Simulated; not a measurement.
# Angle-resolved view of trilayer T-CdCl2

How far below the vacuum do the levels of trilayer T-CdCl2 lie, and where along the normal do they sit?

Calculated with an electronic-structure code; DFT, PBEsol, plane-wave PAW, default files, scalar-relativistic, in the first sound run; inputs show where later runs differ.

The database entry behind the starting cell has ideal inner coordinates that were not refined, so it need not match the best structure at ambient conditions.

### Step 1. The structure

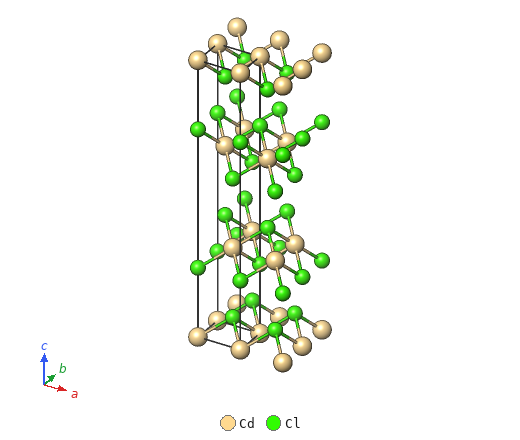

The starting structure, seen slightly off an axis (cadmium orange, chlorine green). 2×2×1 cells are drawn. This picture shows the conventional cell, with its axes. Bonds to atoms that aren't drawn are left out. Some periodic images of atoms are drawn too.

### Step 2. The crystal that the slab is cut from

The crystal itself, as given and without relaxation, is the reference for what the surface changes.

Contents of input.yaml:

```yaml
crystal:
  lattice:
    - [1.925, 1.1113992682, 5.82]
    - [-1.925, 1.1113992682, 5.82]
    - [0.0, -2.2227985364, 5.82]
  atoms:
    - { symbol: Cd, position: [0.0, 0.0, 0.0] }
    - { symbol: Cl, position: [0.75, 0.75, 0.75] }
    - { symbol: Cl, position: [0.25, 0.25, 0.25] }
kpoints:
  mp_grid: { grid: [8, 8, 8] }
scf:
  occupations: { method: fermi_dirac, width: 0.02 }
  n_extra_bands: 4
hamiltonian:
  xc: pbesol
  pseudopotentials: { kind: paw }
output:
  forces: true
  stress: true
```

Launch:

```sh
$ dft run input.yaml --threads 4 --pin off --max-ram 12288MiB --backend cpu --events-out ev --progress --plain --runs-dir out
```

Numbers of over 12 decimals in the logs are rounded to 6 here.

Log:

```text
basis.fft_grid_basis auto: the FFT boxes are laid along the combinations [[1, 0, -1], [0, 1, -1], [0, 0, 1]] of the cell's own vectors, 3.850, 3.850 and 6.230 Å long. The dense box has 27×27×45 points. Along the cell's own vectors, as sized, it would have 45×45×45, 2.78 times as many. Of the 12 symmetry operations that the crystal satisfies within crystal.symmetry.tolerance (time reversal apart; of a slab, those that [...]
scf.n_extra_bands = 4 over 17 filled bands (N_el = 34.0): the run solves 21 bands
Engine: dft, aarch64-unknown-linux-gnu
Pseudopotentials: kind: paw
Pseudopotential: Cd, paw, valence charge 20, recommended cutoff 420 eV (normal), Cd.paw
Pseudopotential: Cl, paw, valence charge 7, recommended cutoff 420 eV (normal), Cl.paw
Functional definition: PBEsol
  exchange = pbesol_x
  correlation = pbesol_c
Crystal: 3 atoms, lattice volume = 74.709 Å³
Basis set: ecut = 420 eV, 1465 PW (Γ), FFT grids on a1−a3, a2−a3, a3, exchange–correlation on 54×54×90 points (8 copies of the dense FFT grid, shifted against one another)
Bands: 21, of which v1, the nominal top of the filled ones, is band 17 counted from 1 (16 counted from 0)
Symmetry: 12 space group operations
Space group: R-3m (ITA 166), of the structure as read, at distance tolerance 4.2e-5 Å
k-points: 65 of 512
Non-local potential: Cd, projectors of the file, l = 0: 3, l = 1: 2, l = 2: 2, l = 3: 1
Non-local potential: Cl, projectors of the file, l = 0: 2, l = 1: 2, l = 2: 2
PAW form: soft (Blöchl's): semilocal exchange-correlation on the pseudo side does not see the compensation charge
PAW frozen core: Cd, regenerated for the run's functional, and the local potential with it (the file was generated under x = pbe(κ = 0.804, μ = 0.219515), c = pbe(β = 0.066725))
PAW frozen core: Cl, regenerated for the run's functional, and the local potential with it (the file was generated under x = pbe(κ = 0.804, μ = 0.219515), c = pbe(β = 0.066725))
PAW one-centre angular grid: Cd, 590 points (default); XC on 64 Gauss nodes
PAW one-centre angular grid: Cl, 110 points (default); XC on 64 Gauss nodes
Initial density: superposition of atomic densities (neutral atoms: chi_scale 0, normalization atom), corrected by the library's trained network
Initial wavefunctions: pseudopotential atomic-orbital guess
Functional: x = pbesol(κ = 0.804, μ = 0.123457), c = pbesol(β = 0.046)
SCF iter   1: F=—  HF=-10308.925565 eV  |F-HF|=—  |Δ(HF+E_count)|=         —  Δρ=5.15e-3  dr2=2.55e-2  ethr=1.77e-3  ⟨swp⟩=6.1  Hψ=6289  notcnv=0
preconditioner: auto → Resta (q_TF=auto, 2.393 Å⁻¹)  ε∞=4.1  [insulator: Δε(μ)=3.208 eV  Ē_g=12.496 eV  σ=0.020 eV  W_gap=1.00  n_scr=22 (ndim 8)  ℏωp=21.9 eV  f_vac=0.122  D(μ)=0.00/eV (n_scr^D=0)  ε∞_Penn≈4.1]
SCF iter   2: F=—  HF=-10308.918881 eV  |F-HF|=—  |Δ(HF+E_count)|=   6.68e-3  Δρ=1.93e-3  dr2=3.75e-3  ethr=7.51e-5  ⟨swp⟩=2.7  Hψ=2824  notcnv=0
SCF iter   3: F=—  HF=-10308.917996 eV  |F-HF|=—  |Δ(HF+E_count)|=   8.85e-4  Δρ=4.76e-4  dr2=1.18e-4  ethr=1.10e-5  ⟨swp⟩=2.0  Hψ=2063  notcnv=0
SCF iter   4: F=—  HF=-10308.918039 eV  |F-HF|=—  |Δ(HF+E_count)|=   4.37e-5  Δρ=1.69e-4  dr2=2.08e-5  ethr=3.47e-7  ⟨swp⟩=2.6  Hψ=2258  notcnv=0
SCF iter   5: F=—  HF=-10308.918038 eV  |F-HF|=—  |Δ(HF+E_count)|=   1.30e-6  Δρ=3.74e-5  dr2=1.13e-6  ethr=6.13e-8  ⟨swp⟩=2.0  Hψ=2077  notcnv=0
SCF iter   6: F=—  HF=-10308.918040 eV  |F-HF|=—  |Δ(HF+E_count)|=   2.04e-6  Δρ=9.37e-6  dr2=1.16e-7  ethr=2.94e-10  ⟨swp⟩=5.0  Hψ=4986  notcnv=0
SCF iter   7: F=-10308.918040 eV  HF=-10308.918040 eV  |F-HF|=4.75e-9  |Δ(HF+E_count)|=   6.14e-8  Δρ=2.20e-6  dr2=5.56e-9  ethr=2.94e-10  ⟨swp⟩=4.0  Hψ=4225  notcnv=0
SCF 1 converged in 7 iterations: F = -10308.918040 eV  dr2 = 5.56e-9
  greatest PAW one-centre occupation: 1.000 electrons in one spin orbital (limit 2), on the Cd atom at site 0 (counted from 0), in its partial waves of l = 0
SCF converged after 7 iterations
Free energy (F): -10308.918040 eV
Harris-Foulkes:  -10308.918040 eV  (|F-HF|=4.75e-9)
Internal energy: -10308.918040 eV  (E = F + TS)
E sigma→0 (E₀):  -10308.918040 eV
Fermi energy:    5.506932 eV
--- Per-component energies (eV) ---
  E_band       = -569.181127
  E_kinetic    = 824.747109
  E_local      = -4979.836931  (includes V_loc(G=0)·N_el)
  E_nonlocal   = 96.519800
  E_hartree    = 2243.917233
  E_xc         = -385.617202
  E_vxc        = -461.407785  (∫ρ·V_xc dr)
  E_paw        = -5299.177262  (= ΣΔE_a)
  E_vpaw       = -537.042021  (= ΣTr[D̂ρ^β])
  E_aug_tail   = 0.000200  (compensation charges beyond the density's cutoff)
  E_ewald      = -2809.969811
  E_core_change = 0.498824  (= ΣΔE_core)
  E_smearing   = -0.000000  (= −TS)
  E_closure    = 0.000000  (closes the sum)
  Σ components = -10308.918040   (vs F -10308.918040, Δ=0.00e0)
--- Forces (eV/Å), atoms counted from 1 ---
  atom   1  Cd     0.00000000     0.00000000    -0.00000000
  atom   2  Cl     0.00000000     0.00000000    -0.31884938
  atom   3  Cl     0.00000000    -0.00000000     0.31884938
  max |Σ_I F_I| component: 5.55e-17 eV/Å
--- Stress (GPa, compression-positive) ---
       -1.459252       0.000000       0.000000
        0.000000      -1.459252       0.000000
        0.000000       0.000000      -1.152176
  P = ⅓ Tr σ = -1.3569 GPa (-13.569 kbar)
```

The job ended after 1.5 s (4 threads of Arm Neoverse V1, shared host; peak memory 0.4 GiB).

In the SCF lines HF is the Harris–Foulkes energy and dr2 the Hartree energy of the density residual, in eV; the loop may stop once dr2 is under the threshold and the program's other checks hold. Hψ counts applications of the Hamiltonian.

Numbers from this step:

```yaml
free_energy: -10308.9180 eV
fermi_energy: 5.507 eV
gap_by_band_count: 3.269 eV
symmetry_operations: 12
pressure: -1.357 GPa
```

The largest force, 0.32 eV/Å, shows that the atoms would still move at this level, mesh and basis.

### Step 3. Relaxing the atoms

System of this step: CdCl2. The cell holds 9 atoms: 6 Cl and 3 Cd. Cell: a = 3.850 Å, b = 3.850 Å, c = 29.550 Å, α = 90.0°, β = 90.0°, γ = 120.0°. It derives from CdCl2. How the cell was made: sheets cut from a layered crystal; 3 sheets. Regions: L1, 1 atom (1 Cl); L2, 1 atom (1 Cd); L3, 1 atom (1 Cl); mid, 1 atom (1 Cd); rest, 5 atoms (4 Cl and 1 Cd). Vacuum lies along c.

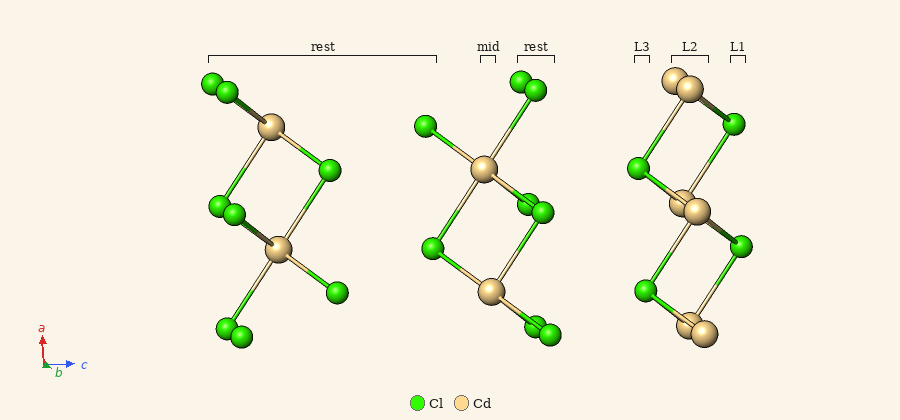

The cell of this step (chlorine green, cadmium orange). Bonds to atoms that aren't drawn are left out. 2×1×1 cells are drawn. Some periodic images of atoms are drawn too.

The cut or typed positions aren't at rest, and spectra shift with geometry, so the relaxation comes first. A dispersion term is on, which sets the spacing of the sheets.

Contents of input.yaml:

```yaml
crystal:
  lattice:
    - [3.85, 0.0, 0.0]
    - [-1.925, 3.334197805, 0.0]
    - [0.0, 0.0, 29.55]
  atoms:
    - { symbol: Cl, position: [0.666666667, 0.333333333, 0.746192893] }
    - { symbol: Cd, position: [0.0, 0.0, 0.696954315] }
    - { symbol: Cl, position: [0.333333333, 0.666666667, 0.647715736] }
    - { symbol: Cl, position: [0.0, 0.0, 0.549238579] }
    - { symbol: Cd, position: [0.333333333, 0.666666667, 0.5] }
    - { symbol: Cl, position: [0.666666667, 0.333333333, 0.450761421] }
    - { symbol: Cl, position: [0.333333333, 0.666666667, 0.352284264] }
    - { symbol: Cd, position: [0.666666667, 0.333333333, 0.303045685] }
    - { symbol: Cl, position: [0.0, 0.0, 0.253807107] }
kpoints:
  mp_grid: { grid: [6, 6, 1] }
scf:
  occupations: { method: fermi_dirac, width: 0.02 }
  n_extra_bands: 9
hamiltonian:
  xc: pbesol
  pseudopotentials: { kind: paw }
  dispersion: d3bj
output:
  forces: true
  write_potential: true
  volumetric_format: []
relax:
  f_tol: 0.03
  max_steps: 45
```

Log:

```text
[...]
Crystal: 9 atoms, lattice volume = 379.323 Å³
Basis set: ecut = 420 eV, 7407 PW (Γ), exchange–correlation on 54×54×400 points (8 copies of the dense FFT grid, shifted against one another)
Bands: 60, of which v1, the nominal top of the filled ones, is band 51 counted from 1 (50 counted from 0)
Symmetry: 12 space group operations
[...]
k-points: 7 of 36
[...]
SCF iter   1: F=—  HF=-30928.340961 eV  |F-HF|=—  |Δ(HF+E_count)|=         —  Δρ=3.93e-3  dr2=7.95e-2  ethr=1.77e-3  ⟨swp⟩=14.7  Hψ=2229  notcnv=0  defer=1
[...]
SCF iter   6: F=-30928.316569 eV  HF=-30928.316569 eV  |F-HF|=6.47e-8  |Δ(HF+E_count)|=   4.14e-6  Δρ=8.48e-6  dr2=4.10e-7  ethr=3.73e-9  ⟨swp⟩=8.7  Hψ=3230  notcnv=0
SCF 1 converged in 6 iterations: F = -30928.316569 eV  dr2 = 4.10e-7
[...]
relax step   1: F+E_penalty+E_count = -30928.31656863 eV  Δ(F+E_penalty+E_count) = +0.000e0 eV  max|allowed force component| = 3.102e-1 eV/Å  Δτ_max = 0.0000 Å  (6 SCF iters, dr2 threshold 2.25e-5 eV, accepted)
[...]
iter 1 solved again at ethr=5.83e-5 eV; its pass at ethr=3.10e-3 eV (dr2=5.95e-2 eV) is discarded
[...]
SCF iter   5: F=-30928.338411 eV  HF=-30928.338411 eV  |F-HF|=8.37e-7  |Δ(HF+E_count)|=   1.17e-5  Δρ=4.07e-5  dr2=4.80e-6  ethr=5.90e-9  ⟨swp⟩=11.0  Hψ=3884  notcnv=0
SCF 2 converged in 5 iterations: F = -30928.338411 eV  dr2 = 4.80e-6
relax step   2: F+E_penalty+E_count = -30928.33841050 eV  Δ(F+E_penalty+E_count) = -2.184e-2 eV  max|allowed force component| = 2.952e-1 eV/Å  Δτ_max = 0.1921 Å  (5 SCF iters, dr2 threshold 6.02e-6 eV, accepted)
SCF iter   1: F=—  HF=-30928.384554 eV  |F-HF|=—  |Δ(HF+E_count)|=         —  Δρ=4.43e-3  dr2=5.06e-2  ethr=6.92e-4  ⟨swp⟩=6.0  Hψ=1299  notcnv=0  defer=8
[...]
SCF iter   6: F=-30928.379607 eV  HF=-30928.379607 eV  |F-HF|=7.49e-8  |Δ(HF+E_count)|=   7.13e-7  Δρ=1.27e-5  dr2=7.87e-7  ethr=5.34e-9  ⟨swp⟩=10.7  Hψ=3208  notcnv=0
SCF 3 converged in 6 iterations: F = -30928.379607 eV  dr2 = 7.87e-7
relax step   3: F+E_penalty+E_count = -30928.37960651 eV  Δ(F+E_penalty+E_count) = -4.120e-2 eV  max|allowed force component| = 2.280e-2 eV/Å  Δτ_max = 0.1768 Å  (6 SCF iters, dr2 threshold 5.45e-6 eV, accepted)
[...]
SCF iter   3: F=-30928.379607 eV  HF=-30928.379607 eV  |F-HF|=2.31e-8  |Δ(HF+E_count)|=   1.27e-7  Δρ=2.22e-6  dr2=2.57e-8  ethr=9.80e-11  ⟨swp⟩=9.0  Hψ=2661  notcnv=0
SCF 4 converged in 3 iterations: F = -30928.379607 eV  dr2 = 2.57e-8
relax step   4: F+E_penalty+E_count = -30928.37960681 eV  Δ(F+E_penalty+E_count) = -3.060e-7 eV  max|allowed force component| = 2.273e-2 eV/Å  Δτ_max = 0.0000 Å  (3 SCF iters, accepted)
NSCF: frozen V_eff on 7 k-points
the band table was solved once a step of the walk had ended and its energy, with any forces and stress, was formed, with the checks that follow a solve (2112 applications of the Hamiltonian). They found nothing against the state; the energy, forces and stress were not computed again (output.eigenvalues in the input reference)
SCF converged after 3 iterations
Free energy (F): -30928.379607 eV
[...]
Internal energy: -30928.379607 eV  (E = F + TS)
E sigma→0 (E₀):  -30928.379607 eV
Fermi energy:    0.857898 eV
[...]
--- Forces (eV/Å), atoms counted from 1 ---
  atom   1  Cl     0.00000000    -0.00000000     0.02273373
  atom   2  Cd    -0.00000000     0.00000000    -0.01670420
  atom   3  Cl     0.00000000     0.00000000    -0.00724180
  atom   4  Cl     0.00000000    -0.00000000    -0.01090889
  atom   5  Cd     0.00000000     0.00000000     0.00000000
  atom   6  Cl    -0.00000000     0.00000000     0.01090889
  atom   7  Cl    -0.00000000    -0.00000000     0.00724180
  atom   8  Cd     0.00000000     0.00000000     0.01670420
  atom   9  Cl     0.00000000     0.00000000    -0.02273373
  max |Σ_I F_I| component: 2.77e-17 eV/Å
--- Band table (eV; the first three rows and the last of 7) ---
  k-point 0: bands = [... 47 lower, -1.0776, -1.0776, -1.0364, -1.0364, 2.6101, 3.0215, 3.5060, 4.9791, ... 5 higher]
  k-point 1: bands = [... 47 lower, -1.1920, -1.0968, -1.0602, -1.0338, 3.3923, 3.6142, 3.8668, 5.7082, ... 5 higher]
  k-point 2: bands = [... 47 lower, -1.2383, -1.1101, -1.0137, -0.9763, 3.8341, 3.9682, 4.0872, 5.7120, ... 5 higher]
  k-point 6: bands = [... 47 lower, -1.3438, -1.2836, -1.2131, -1.2131, 4.4210, 4.4249, 4.4249, 7.2732, ... 5 higher]
--- Relaxed structure (4 steps of the walk, 4 accepted, 0 SCFs on fresh bases) ---
  F+E_penalty+E_count = -30928.37960681 eV   max|allowed force component| = 2.273e-2 eV/Å
  atoms:
    - { symbol: Cl, position: [0.666667, 0.333333, 0.736082] }
    - { symbol: Cd, position: [-8.202603551203412e-18, 0, 0.688618] }
    - { symbol: Cl, position: [0.333333, 0.666667, 0.641486] }
    - { symbol: Cl, position: [-2.001868163062099e-18, 0, 0.547204] }
    - { symbol: Cd, position: [0.333333, 0.666667, 0.5] }
    - { symbol: Cl, position: [0.666667, 0.333333, 0.452796] }
    - { symbol: Cl, position: [0.333333, 0.666667, 0.358514] }
    - { symbol: Cd, position: [0.666667, 0.333333, 0.311382] }
    - { symbol: Cl, position: [9.948487363087931e-18, 0, 0.263918] }
```

The job ended after 8.9 s (4 threads; peak memory 0.83 GiB).

Step by step:

```csv
step,energy less that of the first step (eV),largest force component (eV/Å)
1,0.0000,0.3102
2,-0.0218,0.2952
3,-0.0630,0.0228
4,-0.0630,0.0227
```

The run keeps the 12 symmetry operations that it works with, so distortions that break them were not tested.

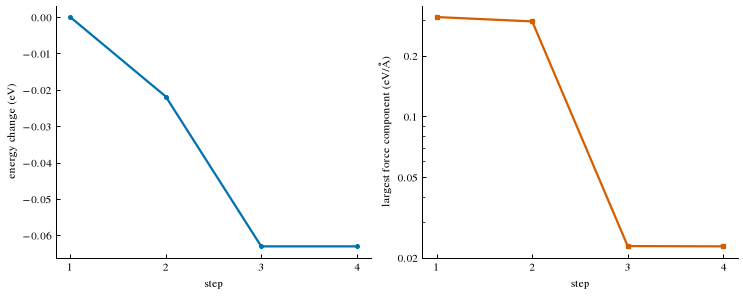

Energy and largest force along the relaxation.

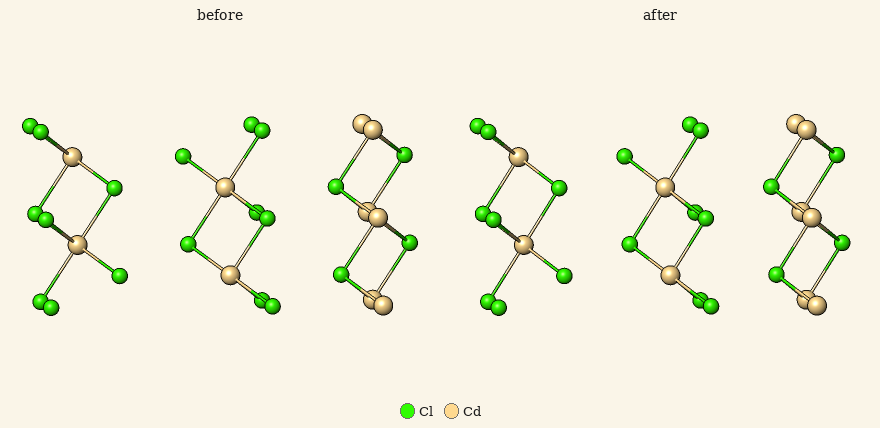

The structure before and after the relaxation, drawn at the same scale. Bonds to atoms that aren't drawn are left out.

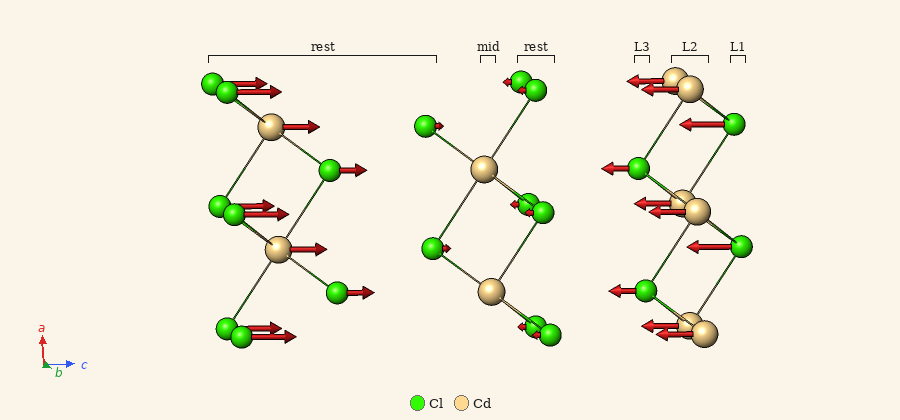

Displacements in the relaxation, exaggerated; the longest in the cell stands for 0.30 Å. Bonds to atoms that aren't drawn are left out. 2×1×1 cells are drawn. Some periodic images of atoms are drawn too.

The atoms that moved most (Å):

```csv
atom,dx,dy,dz,length
Cl9,0.000,0.000,0.299,0.299
Cl1,0.000,0.000,-0.299,0.299
Cd8,0.000,0.000,0.246,0.246
Cd2,0.000,0.000,-0.246,0.246
Cl7,0.000,0.000,0.184,0.184
Cl3,0.000,0.000,-0.184,0.184
Cl4,0.000,0.000,-0.060,0.060
Cl6,0.000,0.000,0.060,0.060
```

The relaxed structure:

```cif
data_structure
_symmetry_space_group_name_H-M 'P 1'
_symmetry_Int_Tables_number 1
_cell_length_a 3.8500
_cell_length_b 3.8500
_cell_length_c 29.5500
_cell_angle_alpha 90.000
_cell_angle_beta 90.000
_cell_angle_gamma 120.000
_cell_volume 379.32
loop_
_atom_site_label
_atom_site_type_symbol
_atom_site_fract_x
_atom_site_fract_y
_atom_site_fract_z
_atom_site_occupancy
Cl1 Cl 0.66667 0.33333 0.73608 1
Cd2 Cd 0.00000 0.00000 0.68862 1
Cl3 Cl 0.33333 0.66667 0.64149 1
Cl4 Cl 0.00000 0.00000 0.54720 1
Cd5 Cd 0.33333 0.66667 0.50000 1
Cl6 Cl 0.66667 0.33333 0.45280 1
Cl7 Cl 0.33333 0.66667 0.35851 1
Cd8 Cd 0.66667 0.33333 0.31138 1
Cl9 Cl 0.00000 0.00000 0.26392 1
```

Numbers from this step:

| Quantity | Value |
| --- | --- |
| free energy | -30928.3796 eV |
| Fermi energy | 0.8579 eV |
| gap on the k-mesh | 3.553 eV |
| ionisation potential, upper face | 7.835 eV |
| upper vacuum level less the lowest empty level (Kohn–Sham affinity) | 4.282 eV |
| ionisation potential, lower face | 7.835 eV |

The relaxation ends 7.0 meV an atom lower, with a largest force component of 0.023 eV/Å.

(Part 1 of 3 ends here.)

[Logs are printed without paths, hosts, clocks, repeated set-up lines and the standing remarks that a program may print on its own settings, such as how far it seeks lower states.]

[Hosts, paths, dates, database ids (printed as entryN), source tags and the programs' standing remarks are cut or masked in the printed files.]

[Maps of the electrostatic potential energy from the program leave out the sawtooth potential of an applied field or a dipole correction, so their vacuum need not be flat; work functions include it.]
